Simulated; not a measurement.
**SnO: density, localisation and related maps**

```
Sn O
1.0
     3.97053    0.00000    0.00000
     0.00000    3.97053    0.00000
     0.00000    0.00000    5.06794
Sn O
2 2
Cartesian
  2.7212 0.9926 1.1590
  1.2493 2.9779 3.9090
  3.0052 2.9779 0.0000
  0.9653 0.9926 0.0000
```

Space group P2₁/m; changed on purpose from its base cell (mode 4 frozen in at -0.250 Å, equal normal strain along x and y +0.0267); not relaxed (largest force 1.1 eV/Å).

All numbers below come from DFT PBE, scalar-relativistic, plane waves, PAW.

In a PAW calculation such maps are meaningful between the atoms, not at the nuclei.

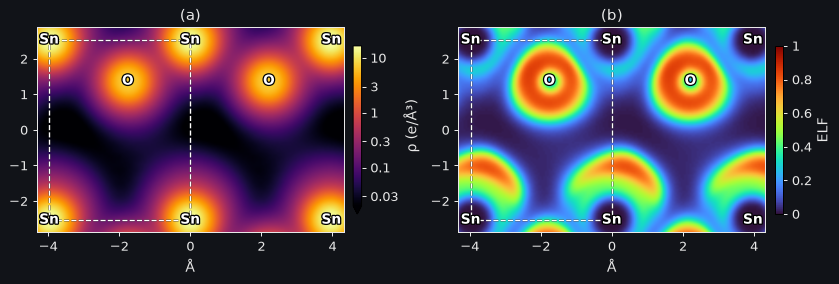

Figure 1. (a) valence charge density (pseudo); (b) ELF on the (010) plane of the conventional cell.

**Describe what can be read from this map.**

The section cuts through Sn and O sites. Sn–O (2.10 Å): ρ is about 0.62 e/Å³ halfway; the ELF peaks at about 0.80 in the valence shell of O, 0.6 Å from its nucleus, and is about 0.25 at the midpoint: no localised pair shows between them. Between the atoms the lowest density in this plane is 0.01 e/Å³.

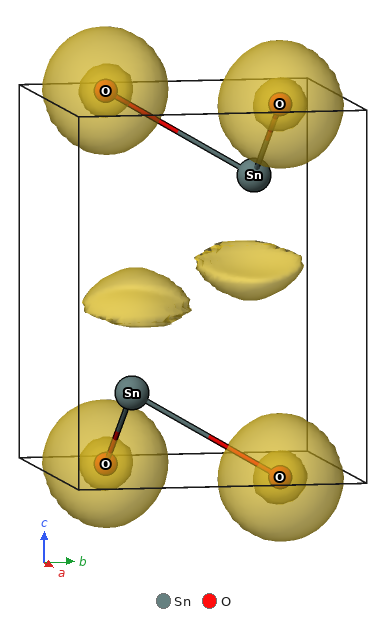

Figure 2. Isosurface of the electron localisation function at 0.7 (yellow), seen slightly off an axis. Core shells and regions of very low density are left out. Sticks mark near contacts.

**What do the ELF domains correspond to?**

The surface consists of two lobes on Sn, pointing away from the bonds (lone pairs) and two regions wrapped around O (the valence shell of each), counted in one cell of 4 atoms. Any copies at cell faces, edges or corners count once.


 Sn–O (2.32 Å): the ELF peaks at about 0.85 in the valence shell of O, 0.6 Å from its nucleus, and drops to about 0.20 between the two atoms (no localised pair shows between them).

**Metal or insulator at this level of theory?**

It is gapped, with a Kohn–Sham gap of 0.82 eV on the k-point mesh, an upper bound to the gap of this method.

The PBE single point behind this (4 atoms in its input) took 27 s of wall time on one thread of Intel Xeon Platinum 8488C (Sapphire Rapids), with a peak memory of 0.73 GiB. The command was `dft run input.yaml --threads 1 --pin off --max-ram 2048MiB --backend cpu --events-out ev --progress --plain --runs-dir out`. The host was shared with other jobs. The program was a development build.
